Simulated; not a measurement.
# Majority and minority states of Eu

Eu, cubic, space group Im3̄m (No. 229), with a = 4.606 Å. Calculated with the PBE+U functional (a plane-wave cutoff of 420 eV and 12 × 12 × 12 k-points); the density of states was taken on 22 × 22 × 22 k-points. An effective U acts on Eu f (8.4 eV). Moments: Eu 7.1 μB, on a single atom of the cell. Other orders can lie lower.

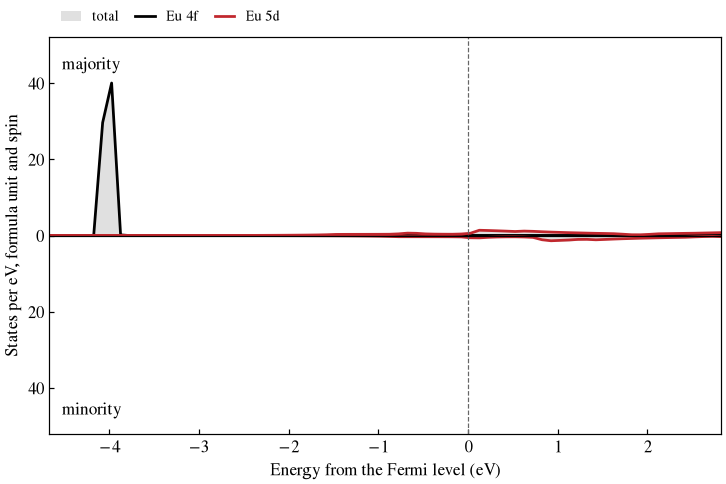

Filled majority states outnumber filled minority ones by 7.37 per formula unit: that is the net spin moment in μB. At the Fermi level the two spins have 0.58 (majority) and 0.64 (minority) states per eV and formula unit.

Cost of the run (SCF, bands and DOS, PBE+U, spin-polarised, Eu, 1 atom, k-mesh 12×12×12, cutoff 420 eV, dense mesh 22×22×22): 16 s of wall time on 2 threads of Arm Neoverse V2, shared host.
